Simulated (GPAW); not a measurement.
# How MoP absorbs and reflects light

Aim: the dielectric function of MoP, and the optical constants that follow from it.

Calculated with GPAW 26.7.0; DFT, PBE, plane-wave PAW (GPAW data sets), scalar-relativistic, RPA, optical limit.

**1. The structure**

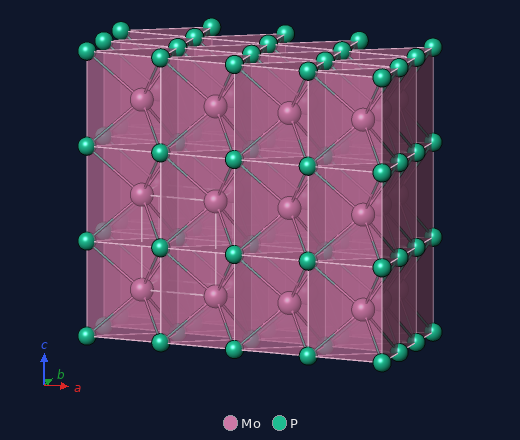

The starting structure, seen slightly off an axis (molybdenum pink, phosphorus teal). 3×2×2 cells are drawn. Some periodic images of atoms are drawn too.

As a file:

```xyz
2
Lattice="3.2230 0.0000 0.0000 -1.6115 2.7912 0.0000 0.0000 0.0000 3.1910" Properties=species:S:1:pos:R:3 pbc="T T T"
Mo    0.0000    0.0000    0.0000
P     0.0000    1.8608    1.5955
```

**2. Bands for the response**

At the fixed density, many empty bands are solved on the mesh of the response, since the spectrum sums over them.

This step: DFT, PBE, plane-wave PAW (GPAW data sets), scalar-relativistic, bands at fixed density (GPAW 26.7.0).

File nscf.py:

```python
from ase.dft.bandgap import bandgap
from gpaw import GPAW, FermiDirac

calc = GPAW('gs.gpw').fixed_density(kpts={'size': (12, 12, 11), 'gamma': True}, nbands=32, convergence={'bands': 26},
                                    occupations=FermiDirac(0.05), txt='nscf.txt')
print('gap (eV)', bandgap(calc, output=None)[0])
print('direct gap (eV)', bandgap(calc, direct=True, output=None)[0])
print('top band over the Fermi level (eV)', min(calc.get_eigenvalues(kpt=k)[25] for k in range(len(calc.get_ibz_k_points()))) - calc.get_fermi_level())
calc.write('full.gpw', mode='all')
```

Launch:

```console
$ OMP_NUM_THREADS=1 python nscf.py
```

Numbers of over 12 decimals in the logs are rounded to 6 here.

The program printed:

```text
Diagonalizing LCAO Hamiltonian
Converting LCAO to pw mode
convergence criteria:
- Maximum integral of absolute [eigenst]ate change: 4e-08 eV^2 / valence electron
maximum number of iterations: 150

SCF iterations
|iter     |      energy | eigst |  dens |
|iter:   1||             | +2.92 |       |
|iter:   2||             | +0.78 |       |
|iter:   3||             | -1.00 |       |
|iter:   4||             | -2.77 |       |
|iter:   5||             | -4.38 |       |
|iter:   6||             | -6.03 |       |
|iter:   7||             | -7.33 |       |
|iter:   8||             | -8.16c|       |
SCF steps: 8
  __  _  _
 | _ |_)|_||  |
 |__||  | ||/\| - 26.7.0

Versions:
  Python: 3.12.14
  ASE:    3.29.0
  Numpy:  2.5.5
  Scipy:  1.18.1
  Libxc:  7.0.0

Input parameters:
  mode=PW(ecut=500.0),
  convergence={'bands': 26},
  gpts=array([18, 18, 18]),
  kpts=MonkhorstPack(size=(12, 12, 11), gamma=True),
  maxiter=150,
  nbands=32,
  occupations=Occupations(name='fermi-dirac', width=0.05, fixmagmom=False),
  parallel={},
  xc=XC(name='PBE')

--- standard output ---
gap (eV) 0.0
direct gap (eV) 0.0
top band over the Fermi level (eV) 25.262829
```

It took 46 s on 1 thread of Arm Neoverse V1, shared host; peak memory 0.2 GiB.

**3. Dielectric function, RPA**

Transitions between filled and empty bands, summed over the zone, give the optical response, so mesh, band count and broadening shape it.

The induced potential is part of this response.

This step: DFT, PBE, plane-wave PAW (GPAW data sets), scalar-relativistic, RPA, optical limit (GPAW 26.7.0).

File df.py:

```python
from gpaw.response.df import DielectricFunction

df = DielectricFunction('full.gpw', frequencies={'type': 'nonlinear', 'domega0': 0.03, 'omega2': 8},
                        ecut=50,
                        eta=0.15,
                        nbands=26,
                        rate=0.05,
                        txt='df.txt')
for direction in ['x', 'z']:
    df.get_dielectric_function(xc='RPA', direction=direction, filename=f'df_{direction}.csv')
```

Launch:

```console
$ OMP_NUM_THREADS=1 python df.py
```

The program printed:

```text
Using integrator: PointIntegrator
NonLinearFrequencyDescriptor(from 0.000 to 92.916 eV, 534 points)
Nonperiodic BCs:  [False False False]
Using integrator: PointIntegrator
NonLinearFrequencyDescriptor(from 0.000 to 92.916 eV, 534 points)
Nonperiodic BCs:  [False False False]
Using integrator: PointIntegrator

Calculating chi0 body with:
    Ground state adapter containing:
    Number of spins: 1
    Number of kpoints: 1584
    Number of irreducible kpoints: 114
    Number of completely occupied states: 9
    Number of partially occupied states: 11

    Linear response parametrization:
    q_c: [0.0, 0.0, 0.0]
    Number of frequency points: 534
    Planewave cutoff: 50.0
    Number of bands: 26
    Number of planewaves: 21
    Broadening (eta): 0.15

Integrating chi0 body.

Symmetries of q_c:
    Direct symmetries (Uq -> q): 12
    Indirect symmetries (TUq -> q): 12
In total 24 allowed symmetries.

114 groups of equivalent kpoints. 92.803030% reduction.

Integral kind: spectral function

Calculating chi0 optical extensions with:
    Ground state adapter containing:
    Number of spins: 1
    Number of kpoints: 1584
    Number of irreducible kpoints: 114
    Number of completely occupied states: 9
    Number of partially occupied states: 11

    Linear response parametrization:
    Number of frequency points: 534
    Planewave cutoff: 50.0
    Number of bands: 26
    Number of planewaves: 21
    Broadening (eta): 0.15
Integrating chi0 head and wings.

Symmetries of q_c:
    Direct symmetries (Uq -> q): 12
    Indirect symmetries (TUq -> q): 12
In total 24 allowed symmetries.

114 groups of equivalent kpoints. 92.803030% reduction.

Integral kind: spectral function wings

Calculating drude chi0 with:
    Number of frequency points:534
    Plasma frequency decay rate: 0.05 eV

    Ground state adapter containing:
    Number of spins: 1
    Number of kpoints: 1584
    Number of irreducible kpoints: 114
    Number of completely occupied states: 9
    Number of partially occupied states: 11

Symmetries of q_c:
    Direct symmetries (Uq -> q): 12
    Indirect symmetries (TUq -> q): 12
In total 24 allowed symmetries.

114 groups of equivalent kpoints. 92.803030% reduction.

Integral kind: intraband
Plasma frequency:
[[5.29+0.j 0.  +0.j 0.  +0.j]
 [0.  +0.j 5.29+0.j 0.  +0.j]
 [0.  +0.j 0.  +0.j 6.56+0.j]]
```

Elapsed: 11 s, on 1 thread; peak memory 0.23 GiB.

Some rows of df_x.csv (energy; Re and Im without local fields; Re and Im with them):

```text
0.000000, 11198.943818, 0.000000, 11198.746569, 0.000000
0.460735, -101.574894, 30.180602, -101.787807, 30.163683
0.943989, -10.404279, 18.453188, -10.544399, 18.366399
1.451455, 4.653978, 8.344240, 4.479333, 8.311485
1.984998, 9.993157, 14.638333, 9.898147, 14.568245
2.546682, 5.436024, 16.972227, 5.436504, 16.623971
3.138794, -0.193849, 12.654020, 0.081148, 13.316814
3.763875, 3.714851, 7.771392, 3.236213, 8.066438
4.424758, 6.812848, 8.416015, 6.575782, 8.247776
5.124608, 4.545831, 12.711685, 4.260799, 12.651922
5.866977, 3.164564, 14.344217, 3.158525, 14.275253
6.655862, -3.562123, 11.148982, -3.771468, 11.256772
7.495775, -5.517495, 7.941058, -5.689637, 7.993005
8.391833, -2.776180, 4.254310, -3.261468, 4.202335
9.349861, -0.857798, 4.811698, -1.293261, 4.429087
10.376517, -2.408681, 4.871770, -2.498732, 4.410859
11.479449, -2.565811, 4.591132, -2.227254, 4.046588
12.667487, -2.952115, 2.568905, -2.671634, 2.432932
13.950874, -2.436394, 1.603397, -2.277672, 1.578091
```

The Im ε has structure finer than the step of the table below, so its rows give means over 0.5 eV, whole bins alone (the curve runs from 0.305 to 14.0 eV). Peaks (eV: height): E ∥ x 0.91: 18.6, 2.51: 16.8, 6.39: 15.4; E ∥ z 1.88: 19.1, 2.94: 16.1, 5.32: 24.8.

Sum at mesh points, not converged in k. Table of Im ε by photon energy; means over each step:

```
photon energy (eV)  E ∥ x  E ∥ z
               1.0   16.2   7.51
               1.5   9.41   10.1
               2.0   14.0   15.9
               2.5   15.9   12.3
               3.0   14.3   15.2
               3.5   9.36   13.4
               4.0   7.97   10.4
               4.5   9.03   15.2
               5.0   12.7   22.9
               5.5   12.7   21.6
               6.0   14.7   13.9
               6.5   13.6   11.2
               7.0   11.3   8.75
               7.5   8.07   6.76
               8.0   5.34   6.79
               8.5   4.17   7.04
               9.0   4.38   6.41
               9.5   4.67   5.34
              10.0   5.38   4.40
              10.5   4.22   3.53
              11.0   4.17   2.90
              11.5   4.05   3.00
              12.0   3.59   2.18
              12.5   2.76   1.85
              13.0   2.34   2.21
              13.5   2.08   1.48
```

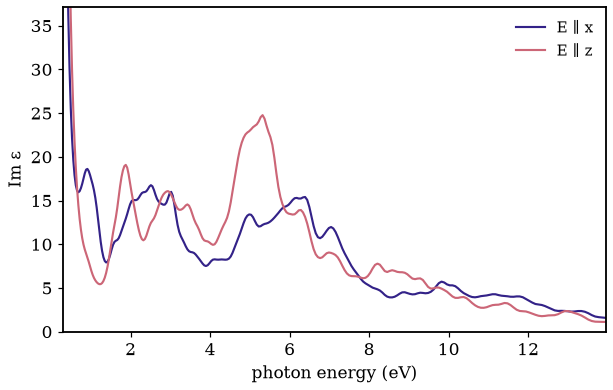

Im ε against photon energy. Below 1 eV the curve runs off the scale.

Values under 1 per cm are given as 1; sum at mesh points, not converged in k. Absorption coefficient against photon energy:

```
photon energy (eV)  E ∥ x (1/cm)  E ∥ z (1/cm)
              1.01         3.9e5         4.7e5
              1.99         4.0e5         5.3e5
              3.02         8.0e5         7.0e5
              3.98         5.9e5         6.6e5
              4.98         1.1e6         1.5e6
              6.02         1.5e6         1.9e6
              6.99         1.9e6         1.9e6
              8.03         1.9e6         1.7e6
              9.02         1.6e6         2.2e6
             10.03         2.0e6         2.3e6
             11.03         2.0e6         2.1e6
             12.02         2.4e6         2.3e6
             13.00         2.2e6         2.3e6
```

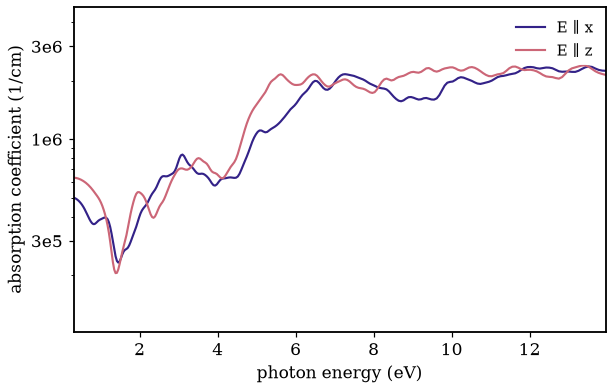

Absorption coefficient, plotted against photon energy.

The loss function −Im 1/ε at q → 0 has structure finer than the step of the table below, so its rows give means over 1 eV, whole bins alone (the curve runs from 0.305 to 14.0 eV). Peaks (eV: height): E ∥ x 1.3: 0.124, 3.8: 0.107, 9.5: 0.215, 10.7: 0.206, 13.2: 0.219; E ∥ z 1.3: 0.172, 2.2: 0.0769, 8.0: 0.138, 11.1: 0.170, 12.8: 0.237.

Sum at mesh points, not converged in k. Table of loss function −Im 1/ε at q → 0 by energy loss; means over each step:

```
energy loss (eV)   E ∥ x   E ∥ z
               1  0.0517  0.0439
               2  0.0532  0.0579
               3  0.0730  0.0544
               4  0.0911  0.0603
               5  0.0658  0.0397
               6  0.0665  0.0578
               7  0.0791  0.0843
               8   0.118   0.121
               9   0.201   0.112
              10   0.175   0.120
              11   0.197   0.150
              12   0.179   0.155
              13   0.202   0.195
```

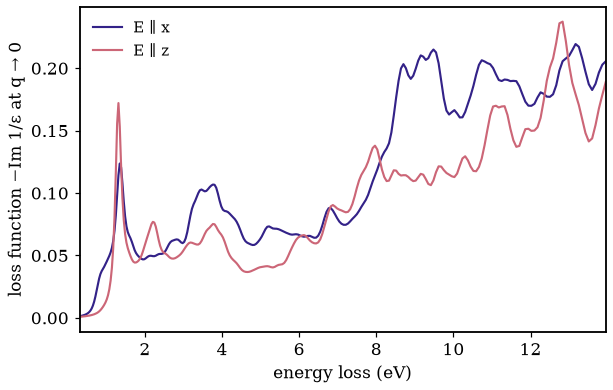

Loss function −Im 1/ε at q → 0, plotted against energy loss.

The reflectivity at normal incidence has structure finer than the step of the table below, so its rows give means over 0.5 eV, whole bins alone (the curve runs from 0.305 to 14.0 eV). Peaks (eV: height): E ∥ x 3.06: 48.0, 6.55: 54.2, 7.55: 58.1, 10.31: 45.8, 12.59: 54.2; E ∥ z 1.91: 49.1, 2.98: 45.1, 5.66: 62.0, 6.55: 62.0, 10.66: 61.6, 12.18: 62.0, 13.60: 68.5.

Sum at mesh points, not converged in k. The reflectivity at normal incidence by photon energy; means over each step:

```
photon energy (eV)  E ∥ x (%)  E ∥ z (%)
               1.0       64.7       83.9
               1.5       37.7       38.0
               2.0       42.3       45.7
               2.5       45.3       39.9
               3.0       45.5       44.1
               3.5       37.2       42.2
               4.0       32.1       37.1
               4.5       34.3       43.8
               5.0       40.9       52.5
               5.5       41.5       59.6
               6.0       46.2       57.1
               6.5       52.0       59.8
               7.0       51.7       55.0
               7.5       57.7       54.4
               8.0       54.8       46.5
               8.5       47.1       49.9
               9.0       39.4       52.5
               9.5       35.6       55.3
              10.0       41.7       57.5
              10.5       44.1       59.3
              11.0       41.2       55.6
              11.5       44.0       56.2
              12.0       49.4       60.9
              12.5       52.9       56.9
              13.0       51.5       53.2
              13.5       55.5       65.4
```

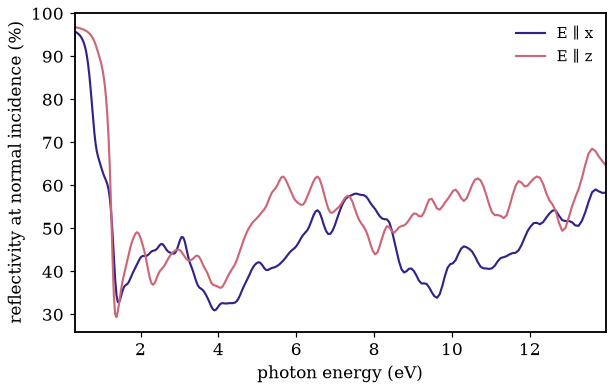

Reflectivity at normal incidence against photon energy.

The Im ε, E ∥ x has structure finer than the step of the table below, so its rows give means over 1 eV, whole bins alone (the curve runs from 0.305 to 14.0 eV). Peaks (eV: height): without local fields 0.9: 18.7, 2.5: 17.1, 6.4: 15.4, 9.8: 6.4; with local fields 0.9: 18.6, 2.5: 16.8, 6.4: 15.4.

Sum at mesh points, not converged in k. Table of Im ε, E ∥ x by photon energy; means over each step:

```
photon energy (eV)  without local fields  with local fields
                 1                  14.8               14.7
                 2                  13.8               13.6
                 3                  13.5               13.6
                 4                  8.17               8.25
                 5                  12.0               11.8
                 6                  14.5               14.4
                 7                  10.9               10.9
                 8                  5.51               5.51
                 9                  4.61               4.30
                10                  5.60               5.03
                11                  4.71               4.11
                12                  3.85               3.54
                13                  2.51               2.38
```

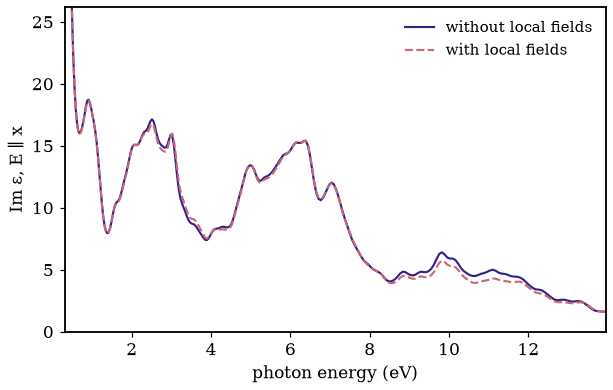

Im ε, E ∥ x against photon energy. Below 1 eV the curve runs off the scale.

Optical constants at common wavelengths, from n + ik = √ε:

```
wavelength (nm)   n x    k x  R (%) x  1/α x   n z    k z  R (%) z  1/α z
           1550  1.91  4.531     73.6  27 nm  0.76  6.745     93.7  18 nm
            800  3.05  1.614     35.8  39 nm  3.36  1.659     38.2  38 nm
            633  3.71  1.913     42.6  26 nm  3.29  2.689     48.7  19 nm
            532  3.57  2.233     44.8  19 nm  3.13  1.679     37.0  25 nm
            450  3.15  2.330     44.4  15 nm  3.69  2.041     43.6  18 nm
            365  2.39  2.022     38.6  14 nm  3.29  2.200     43.4  13 nm
            308  2.73  1.477     32.2  17 nm  3.16  1.589     36.2  15 nm
```

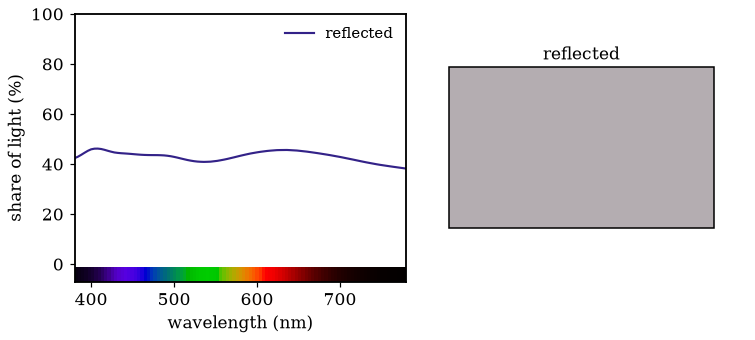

Light reflected across the visible range, with the colour that it makes of daylight (sRGB).

In reflection the computed colour is light grey: x = 0.316, y = 0.323, luminous reflectivity 43 %.

**4. Outcome**

**Reading.** At this level (PBE, RPA) MoP is a metal. The mesh is too coarse to trust the carriers' weight, the reflectivity or the colour to better than tens of per cent. In reflection the computed colour is light grey: x = 0.316, y = 0.323, luminous reflectivity 43 %. The carriers' damping of 0.05 eV is typed, not computed; it shapes the response at the lowest energies. In this version of GPAW the matrix elements of the optical limit are incomplete, which can lower ε − 1 by up to a tenth where first-row anions or d states rule, and shift it by more in d metals. GPAW's carrier term has the form −ωp²/(ω + i·rate)², which damps like twice the rate and fails at low energy, so the curves leave the lowest energies out. The sum runs over mesh points 0.19 Å⁻¹ apart with no interpolation, so peaks are partly noise of the mesh, and the Drude plasma energy, a sum over the Fermi surface, isn't converged.

[Machine, clock and banner lines and Python warnings are left out of the logs.]

[Logs are printed without paths, hosts, clocks, repeated set-up lines and the standing remarks that a program may print on its own settings, such as how far it seeks lower states.]

[Hosts, paths, dates, database ids (printed as entryN), source tags and the programs' standing remarks are cut or masked in the printed files.]
